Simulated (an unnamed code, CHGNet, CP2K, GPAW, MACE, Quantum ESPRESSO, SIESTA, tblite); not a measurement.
**Other levels on LaSb (Fm-3m) (64 atoms)**

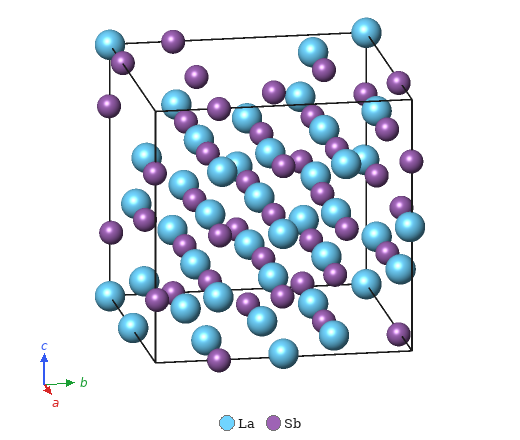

The cell (lanthanum blue, antimony purple). Some periodic images of atoms are drawn too.

The cell holds 64 atoms: 32 La and 32 Sb. Its edges and angles: a = 12.980 Å, b = 12.980 Å, c = 12.980 Å, α = 90.0°, β = 90.0°, γ = 90.0°. It derives from LaSb (Fm-3m), repeated 2×2×2. LaSb, space group Fm-3m, structure from the Crystallography Open Database, 2 x 2 x 2 conventional cells; every coordinate displaced by a Gaussian of 0.06 Å. Then every atom was moved at random, 0.05 Å r.m.s. a Cartesian component.

Geometry: as built.

The reference, a calculation:

* method: Kohn-Sham DFT, PBE, PAW, plane waves (unnamed code); cutoff 420 eV, Γ point, fermi-dirac smearing of 0.05 eV; PAW set soft_2
* r.m.s. force component: 0.4425 eV/Å
* longest force: 1.712 eV/Å
* pressure: 2.239 GPa
* spacing of highest filled and lowest empty level: 0.2935 eV
* SCF cycles: 11
* time: 69 s on 4 threads of Arm Neoverse V1, shared host
* CPU time: 4.3 min

Runs, in no order:
A. QE PBE, sssp-1.3.0-efficiency, 60/480 Ry: Kohn-Sham DFT, PBE, SSSP efficiency 1.3.0 pseudopotentials, plane waves
B. MACE MPA-0 medium potential: machine-learned interatomic potential MACE MPA-0 medium, trained on PBE(+U) plane-wave data
C. CP2K PBE, DZVP-MOLOPT-SR, 420/60 Ry, diagonalisation: Kohn-Sham DFT, PBE, GTH-PBE pseudopotentials, Gaussian and plane waves, DZVP-MOLOPT-SR-GTH, diagonalisation
D. CHGNet 0.3.0 potential: machine-learned interatomic potential CHGNet 0.3.0, trained on PBE(+U) plane-wave data

Q: Order them from the smallest to the largest r.m.s. force difference.

A, C, B, D.

| run | Δ force, r.m.s. (meV/Å) | share of r.m.s. force (%) |
| --- | --- | --- |
| A. QE PBE, sssp-1.3.0-efficiency, 60/480 Ry | 2.92 | 0.660 |
| C. CP2K PBE, DZVP-MOLOPT-SR, 420/60 Ry, diagonalisation | 25.0 | 5.66 |
| B. MACE MPA-0 medium potential | 121 | 27.4 |
| D. CHGNet 0.3.0 potential | 224 | 50.6 |

Machine-learned potentials mimic data converged in k, so the reference's own k-point error enters their differences. The electronic-structure runs sample only Γ, in a cell whose shortest periodic width is 13 Å.

[Hosts, paths, dates, database ids (printed as entryN), source tags and the programs' standing remarks are cut or masked in the printed files.]

[This study's Quantum ESPRESSO runs used version 7.5.]
